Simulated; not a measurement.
# BaTiO₃: from ε₂ to the dielectric constant ε∞

BaTiO₃ (space group P4/mmm, No. 123), with a = 4.000 Å and c = 4.018 Å. The program computed the response with LDA, for independent particles, on a mesh of 6 × 6 × 6 k-points, with Gaussian lines of 0.17 eV full width. The field points along the optic axis.

All transitions between bands add to the electrons' share of the dielectric constant, ε∞, each weighted by the inverse of its energy.

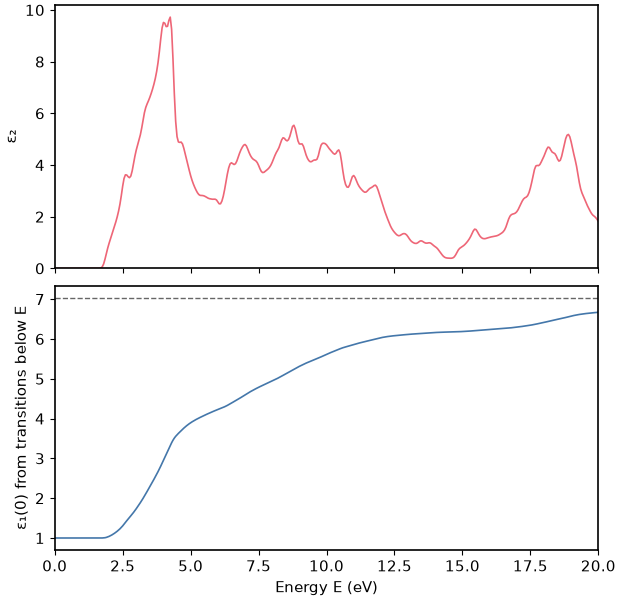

The lower curve adds up the transitions by ε₁(0) = 1 + (2/π) ∫ ε₂(E)/E dE, from zero to the energy on the axis. The dashed line marks where the run's own curve of ε₁ starts, 7.03. Half of what exceeds 1 is reached at 5.3 eV; transitions above 8 eV add 2.08. The integral ends at 6.67, so a small part comes from transitions beyond the plot. Weighted with E instead of 1/E, the same integral counts electrons: up to 20 eV it comes to 17.2 electrons for each BaTiO₃.

Without local fields ε∞ as a rule comes out larger than with them. Excitons are missing, so measured absorption is stronger near its onset. Since LDA tends to underestimate gaps, a measured ε∞ is probably lower. Real tetragonal BaTiO₃ is polar, with its small metal atom off the centre; this cell keeps that atom in the centre.

Cost of the run (SCF and optical response, LDA, BaTiO3, 5 atoms, k-mesh 6×6×6, cutoff 420 eV, dense mesh 6×6×6): 18 s of wall time on 4 threads of Intel Xeon Platinum 8488C (Sapphire Rapids), shared host.
